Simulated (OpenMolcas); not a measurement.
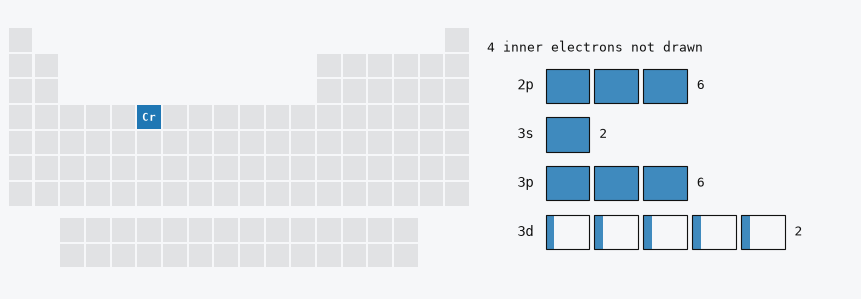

Left, the place of chromium in the periodic table; right, the outer shells of the leading configuration of the lowest level: a box for each of the 2l + 1 orbitals, shaded by the share of the shell that is filled, with the electron count at the right.

## Multiconfigurational calculation for Cr⁴⁺

Cr⁴⁺, among 4 point charges of −2.5 e at 1.9 Å, tetrahedron (Td), whose field is part of the energies. Computed at this level: state-averaged CASSCF, active space 2 electrons in the shell 3d, basis ANO-RCC-VDZP, DKH2 scalar Hamiltonian, spin-orbit coupling by RASSI with atomic mean-field integrals (OpenMolcas).

### Key numbers

- outcome: converged
- energy of the lowest spin-free term: −1057.15418 hartree
- energy of the lowest spin-orbit level: −1057.15473 hartree
- largest spread among components of a term: 0.0 cm⁻¹
- hardware: 1 CPU thread, shared host
- wall time: 4.4 s

### Notes

Without dynamic correlation the splittings between terms come out too large, often by 20 to 50 %. Caveats: point charges lack covalency, field too small at true ligand charges.

### Input
```
&GATEWAY
Coord
1

Cr 0.0 0.0 0.0
Basis=ANO-RCC-VDZP
Group=NoSym
NoMove
AngMom=0.0 0.0 0.0
AMFI
XField
4 Angstrom 0
1.096966 1.096966 1.096966 -2.500000
1.096966 -1.096966 -1.096966 -2.500000
-1.096966 1.096966 -1.096966 -2.500000
-1.096966 -1.096966 1.096966 -2.500000
&SEWARD
&RASSCF
FileOrb=start.orb
Symmetry=1
Spin=3
nActEl=2 0 0
Inactive=9
Ras2=5
CIRoot=10 10 1
SDav=10
CIMx=300
Iter=120 100
PrWF=0.3
OrbListing=Nothing
MaxOrb=0
>>> COPY $Project.JobIph JOB001
&RASSCF
FileOrb=start.orb
Symmetry=1
Spin=1
nActEl=2 0 0
Inactive=9
Ras2=5
CIRoot=15 15 1
SDav=15
CIMx=300
Iter=120 100
PrWF=0.3
OrbListing=Nothing
MaxOrb=0
>>> COPY $Project.JobIph JOB002
&RASSI
NrOfJobIphs=2 10 15
1 2 3 4 5 6 7 8 9 10
1 2 3 4 5 6 7 8 9 10 11 12 13 14 15
IphNames
JOB001
JOB002
EJob
SpinOrbit
DIPRint=1.0
SOCoupling=1000.0
Subsets=2
Property=9
'ANGMOM' 1 'ANGMOM' 2 'ANGMOM' 3 'MLTPL  1' 1 'MLTPL  1' 2 'MLTPL  1' 3
'AMFI' 1 'AMFI' 2 'AMFI' 3
SOProperty=3
'ANGMOM' 1 'ANGMOM' 2 'ANGMOM' 3
```

The file start.orb holds starting orbitals from an earlier step. A driver script formed the levels outside the program, from RASSI's spin-orbit matrix and the active-space energies, averaged over the components of each term or state.

Command:
```bash
OMP_NUM_THREADS=1 MOLCAS_MEM=1689 MOLCAS_PROJECT=a pymolcas a.inp > a.log  # once for each step of the input, in one work folder
```

### Output (extracts)
```
--- SEWARD ---
Basis set label: CR.ANO-RCC...5S4P2D1F.

      Electronic valence basis set:
      ------------------
      Associated Effective Charge  24.000000 au
      Associated Actual Charge     24.000000 au
      Nuclear Model: Point charge

      Shell  nPrim  nBasis  Cartesian Spherical Contaminant
         s      21       5        X
         p      15       4        X
         d      10       2                 X
         f       6       1                 X
                  Relativistic Douglas-Kroll-Hess integrals:
                    - DKH order of Hamiltonian: 2
                    - DKH order of Properties : 0
                  Atomic mean-field integrals
--- RASSCF ---
Wave function specifications:
      -----------------------------

      Number of closed shell electrons          18
      Number of electrons in active shells       2
      Max number of holes in RAS1 space          0
      Max nr of electrons in RAS3 space          0
      Number of inactive orbitals                9
      Number of active orbitals                  5
      Number of secondary orbitals              20
      Spin quantum number                      1.0
      State symmetry                             1
Orbital specifications:
      -----------------------

      Symmetry species                           1
                                                 a
      Frozen orbitals                            0
      Inactive orbitals                          9
      Active orbitals                            5
      RAS1 orbitals                              0
      RAS2 orbitals                              5
      RAS3 orbitals                              0
      Secondary orbitals                        20
      Deleted orbitals                           0
      Number of basis functions                 34
      Number of CSFs                            10
      Number of root(s) required                10
      Iter CI   SX   CI       RASSCF       Energy    max ROT     max BLB   max BLB  Level Ln srch  Step   QN
          iter iter root      energy       change     param      element    value   shift minimum  type update
 Nr of preliminary CI iterations:   1
      Total energies have been shifted. Add                -1000.00 au
        1   1    8    0   -56.67241589    0.00E+00  -2.89E-01*   8  21 1 -5.94E-01*  0.00   0.00    SX    NO
        2   1    7    0   -57.10412343   -4.32E-01*  3.26E-02    7  20 1  1.76E-01*  0.13   0.00    SX    NO
        3   1    7    0   -57.11586287   -1.17E-02* -2.24E-02    7  20 1 -2.56E-02*  0.06   0.00    SX    NO
        4   1    7    0   -57.11681256   -9.50E-04*  1.25E-02    9  22 1  1.41E-02*  0.09   0.00    SX    NO
        5   1    6    0   -57.11699644   -1.84E-04* -5.24E-03    7  20 1 -5.73E-03*  0.07   0.67    QN   YES
        6   1    6    0   -57.11705879   -6.23E-05* -3.75E-04    7  20 1 -3.71E-04*  0.08   1.01    QN   YES
        7   1    5    0   -57.11705903   -2.46E-07*  1.18E-04    9  22 1  1.52E-04*  0.08   0.74    QN   YES
        8   1    4    0   -57.11705908   -4.71E-08* -8.42E-06    9  10 1  3.04E-05   0.08   1.06    QN   YES
        9   1    4    0   -57.11705908   -1.02E-09  -2.86E-06    7  11 1  7.72E-06   0.08   1.30    QN   YES
      Convergence after  9 iterations
       10   1    4    0   -57.11705908   -7.30E-11  -2.86E-06    6  16 1 -2.06E-07   0.08   1.30    QN   YES
      Natural orbitals and occupation numbers for root  1
      sym 1:  -0.000000   0.000000   1.000000  -0.000000   1.000000
      Natural orbitals and occupation numbers for root  2
      sym 1:  -0.000000   0.243945   0.756055   0.243945   0.756055
      Natural orbitals and occupation numbers for root  3
      sym 1:   0.735226   0.735226   0.000000   0.264774   0.264774
::    RASSCF root number  1 Total energy:  -1057.15418171
::    RASSCF root number  2 Total energy:  -1057.14492965
::    RASSCF root number  3 Total energy:  -1057.14492965
::    RASSCF root number  4 Total energy:  -1057.14492965
::    RASSCF root number  5 Total energy:  -1057.13763000
::    RASSCF root number  6 Total energy:  -1057.13763000
::    RASSCF root number  7 Total energy:  -1057.13763000
::    RASSCF root number  8 Total energy:  -1057.05624338
::    RASSCF root number  9 Total energy:  -1057.05624338
::    RASSCF root number 10 Total energy:  -1057.05624338
--- RASSCF ---
Wave function specifications:
      -----------------------------

      Number of closed shell electrons          18
      Number of electrons in active shells       2
      Max number of holes in RAS1 space          0
      Max nr of electrons in RAS3 space          0
      Number of inactive orbitals                9
      Number of active orbitals                  5
      Number of secondary orbitals              20
      Spin quantum number                      0.0
      State symmetry                             1
Orbital specifications:
      -----------------------

      Symmetry species                           1
                                                 a
      Frozen orbitals                            0
      Inactive orbitals                          9
      Active orbitals                            5
      RAS1 orbitals                              0
      RAS2 orbitals                              5
      RAS3 orbitals                              0
      Secondary orbitals                        20
      Deleted orbitals                           0
      Number of basis functions                 34
      Number of CSFs                            15
      Number of root(s) required                15
      Iter CI   SX   CI       RASSCF       Energy    max ROT     max BLB   max BLB  Level Ln srch  Step   QN
          iter iter root      energy       change     param      element    value   shift minimum  type update
 Nr of preliminary CI iterations:   1
      Total energies have been shifted. Add                -1000.00 au
        1   1    7    0   -57.03238854    0.00E+00  -1.66E-02   10  23 1 -8.30E-03*  0.08   0.00    SX    NO
        2   1    6    0   -57.03298352   -5.95E-04*  4.82E-03    7  20 1 -8.98E-03*  0.06   0.00    SX    NO
        3   1    6    0   -57.03303808   -5.46E-05* -2.83E-03    7  20 1  3.07E-03*  0.07   0.00    SX    NO
        4   1    6    0   -57.03304869   -1.06E-05*  1.52E-03    7  20 1 -1.37E-03*  0.07   0.00    SX    NO
        5   1    6    0   -57.03305097   -2.28E-06*  5.36E-04    7  20 1  6.07E-04*  0.07   0.68    QN   YES
        6   1    4    0   -57.03305165   -6.81E-07* -1.35E-05    7  20 1  1.29E-05   0.07   1.00    QN   YES
        7   1    4    0   -57.03305165   -3.00E-10   3.61E-06    7  20 1 -4.32E-06   0.07   0.76    QN   YES
      Convergence after  7 iterations
        8   1    4    0   -57.03305165   -4.00E-11   3.61E-06    8  10 1 -5.54E-07   0.07   0.76    QN   YES
      Natural orbitals and occupation numbers for root  1
      sym 1:   0.074508   0.767736   0.309649   0.767736   0.080372
      Natural orbitals and occupation numbers for root  2
      sym 1:   0.767736   0.235178   0.000037   0.767736   0.229314
      Natural orbitals and occupation numbers for root  3
      sym 1:   0.672857   0.322448   0.648243   0.001832   0.354620
::    RASSCF root number  1 Total energy:  -1057.07611721
::    RASSCF root number  2 Total energy:  -1057.07611721
::    RASSCF root number  3 Total energy:  -1057.06879289
::    RASSCF root number  4 Total energy:  -1057.06879289
::    RASSCF root number  5 Total energy:  -1057.06879289
::    RASSCF root number  6 Total energy:  -1057.03533624
::    RASSCF root number  7 Total energy:  -1057.03278046
::    RASSCF root number  8 Total energy:  -1057.03278046
::    RASSCF root number  9 Total energy:  -1057.03278046
::    RASSCF root number 10 Total energy:  -1057.02929843
::    RASSCF root number 11 Total energy:  -1057.02929843
::    RASSCF root number 12 Total energy:  -1057.02637409
::    RASSCF root number 13 Total energy:  -1057.02637409
::    RASSCF root number 14 Total energy:  -1057.02637409
::    RASSCF root number 15 Total energy:  -1056.86576492
--- RASSI ---
SPIN-FREE ENERGIES:
  (Shifted by EMIN (a.u.) =      -1057.1541817104)

 SF State       Relative EMIN(au)   Rel lowest level(eV)    D:o, cm**(-1)      L_eff

     1             0.0000000000        0.0000000000              0.0000         3.0
     2             0.0092520601        0.2517613815           2030.5925         3.0
     3             0.0092520601        0.2517613815           2030.5925         3.0
     4             0.0092520601        0.2517613815           2030.5925         3.0
     5             0.0165517067        0.4503948847           3632.6797         3.0
     6             0.0165517067        0.4503948847           3632.6797         3.0
     7             0.0165517067        0.4503948847           3632.6797         3.0
    11             0.0780644991        2.1242432360          17133.1772         2.1
    12             0.0780644991        2.1242432360          17133.1772         2.1
    13             0.0853888208        2.3235481836          18740.6800         2.0
    14             0.0853888208        2.3235481836          18740.6800         2.0
    15             0.0853888208        2.3235481836          18740.6800         2.0
    10             0.0979383317        2.6650377734          21494.9793         1.0
     8             0.0979383317        2.6650377734          21494.9793         1.0
     9             0.0979383317        2.6650377734          21494.9793         1.0
    16             0.1188454715        3.2339500277          26083.5660         4.0
    17             0.1214012460        3.3034961959          26644.4937         4.0
    18             0.1214012460        3.3034961959          26644.4937         4.0
    19             0.1214012460        3.3034961959          26644.4937         4.0
    20             0.1248832775        3.3982470988          27408.7113         3.9
    21             0.1248832775        3.3982470988          27408.7113         3.9
    22             0.1278076204        3.4778225246          28050.5304         4.0
    23             0.1278076204        3.4778225246          28050.5304         4.0
    24             0.1278076204        3.4778225246          28050.5304         4.0
    25             0.2884167871        7.8482205944          63300.1680         0.1
     Dipole printing threshold changed to   1.00000000E+00

++ Dipole transition strengths (spin-free states):
   -----------------------------------------------
     for osc. strength at least  1.00000000E+00

  ( Max oscillator strength is only    5.9197577081824136E-006 )
--
Eigenvalues of complex Hamiltonian:
   -----------------------------------
  (Shifted by EMIN (a.u.) =      -1057.1541817104)

 SO State       Relative EMIN(au)   Rel lowest level(eV)    D:o, cm**(-1)     J-value

     1            -0.0005437421        0.0000000000              0.0000         2.3
     2            -0.0005437421        0.0000000000              0.0000         2.3
     3            -0.0005437421        0.0000000000              0.0000         2.3
     4             0.0084855802        0.2457003766           1981.7072         2.4
     5             0.0085855795        0.2484214954           2003.6545         2.0
     6             0.0085855795        0.2484214954           2003.6545         2.2
     7             0.0090045067        0.2598210874           2095.5984         2.6
     8             0.0090045067        0.2598210874           2095.5984         2.5
     9             0.0090045067        0.2598210874           2095.5984         2.6
    10             0.0093656300        0.2696477531           2174.8558         2.6
    11             0.0093656300        0.2696477531           2174.8558         2.6
    12             0.0093656300        0.2696477531           2174.8558         2.5
    13             0.0157257577        0.4427156430           3570.7425         2.4
    14             0.0157257577        0.4427156430           3570.7425         2.5
    15             0.0157257577        0.4427156430           3570.7425         2.5
    16             0.0163459577        0.4595921440           3706.8606         2.9
    17             0.0163459577        0.4595921440           3706.8606         2.7
    18             0.0179468784        0.5031554152           4058.2221         3.4
    19             0.0179468784        0.5031554152           4058.2221         2.0
    20             0.0179468784        0.5031554152           4058.2221         3.4
    21             0.0188232035        0.5270014359           4250.5532         3.2
    22             0.0779403446        2.1356607983          17225.2660         1.9
    23             0.0779403446        2.1356607983          17225.2660         1.4
    24             0.0850853624        2.3300866353          18793.4161         1.8
    25             0.0850853624        2.3300866353          18793.4161         1.8
    26             0.0850853624        2.3300866353          18793.4161         1.1
    27             0.0963369307        2.6362574069          21262.8499         0.0
    28             0.0971739904        2.6590349618          21446.5633         0.6
    29             0.0971739904        2.6590349618          21446.5633         0.6
    30             0.0971739904        2.6590349618          21446.5633         1.0
    31             0.0989054514        2.7061504165          21826.5751         1.0
    32             0.0989054514        2.7061504165          21826.5751         2.0
    33             0.0990705531        2.7106430625          21862.8107         1.8
    34             0.0990705531        2.7106430625          21862.8107         1.1
    35             0.0990705531        2.7106430625          21862.8107         1.8
    36             0.1188697600        3.2494069274          26208.2343         3.2
    37             0.1214233257        3.3188929922          26768.6773         3.0
    38             0.1214233257        3.3188929922          26768.6773         2.8
    39             0.1214233257        3.3188929922          26768.6773         3.7
    40             0.1249125419        3.4138394022          27534.4717         2.8
    41             0.1249125419        3.4138394022          27534.4717         3.4
Weights of the five most important spin-orbit-free states for each spin-orbit state.

 SO State  Total energy (au)           Spin-free states, spin, and weights
 -------------------------------------------------------------------------------------------------------
    1        -0.000544       1 1.0  0.9459    4 1.0  0.0217    2 1.0  0.0183    3 1.0  0.0132    7 1.0  0.0002
    2        -0.000544       1 1.0  0.9459    2 1.0  0.0203    4 1.0  0.0179    3 1.0  0.0151    7 1.0  0.0003
    3        -0.000544       1 1.0  0.9459    3 1.0  0.0249    2 1.0  0.0147    4 1.0  0.0136    5 1.0  0.0003
    4         0.008486       2 1.0  0.3333    4 1.0  0.3333    3 1.0  0.3333    6 1.0  0.0000    5 1.0  0.0000
    5         0.008586       3 1.0  0.3630    4 1.0  0.3152    2 1.0  0.1916    7 1.0  0.0617    5 1.0  0.0520
    6         0.008586       2 1.0  0.3883    4 1.0  0.2647    3 1.0  0.2168    6 1.0  0.0706    5 1.0  0.0341
    7         0.009005       4 1.0  0.4037    2 1.0  0.3890    3 1.0  0.1042    1 1.0  0.0530    7 1.0  0.0245
    8         0.009005       4 1.0  0.4266    3 1.0  0.4033    2 1.0  0.0670    1 1.0  0.0530    6 1.0  0.0229
    9         0.009005       2 1.0  0.4409    3 1.0  0.3894    4 1.0  0.0665    1 1.0  0.0530    5 1.0  0.0201
   10         0.009366       4 1.0  0.5409    2 1.0  0.2902    3 1.0  0.1384    7 1.0  0.0134    6 1.0  0.0101
   11         0.009366       3 1.0  0.4702    2 1.0  0.3323    4 1.0  0.1670    5 1.0  0.0148    6 1.0  0.0118
   12         0.009366       3 1.0  0.3608    2 1.0  0.3470    4 1.0  0.2616    7 1.0  0.0133    5 1.0  0.0087
```

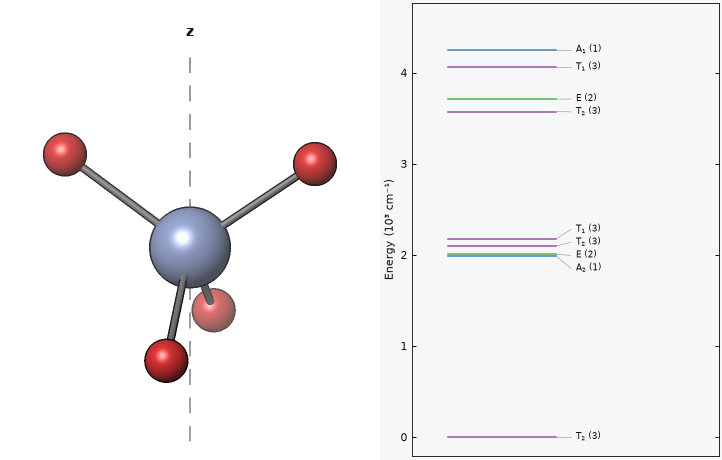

Cr⁴⁺ (3d²) among 4 point charges of −2.5 e at 1.9 Å, arranged as: tetrahedron (Td), with its levels. Labels give the representation in O, Td, D4 or D3 as the site allows (double group for half-integer spin) where it could be assigned and, in brackets, the degeneracy; spin-free states, where drawn, share the zero of the spin-orbit levels. The ground level is T₂, 3-fold degenerate, 100 % from states of spin multiplicity 3. The next level lies at 1,980 cm⁻¹ (A₂).
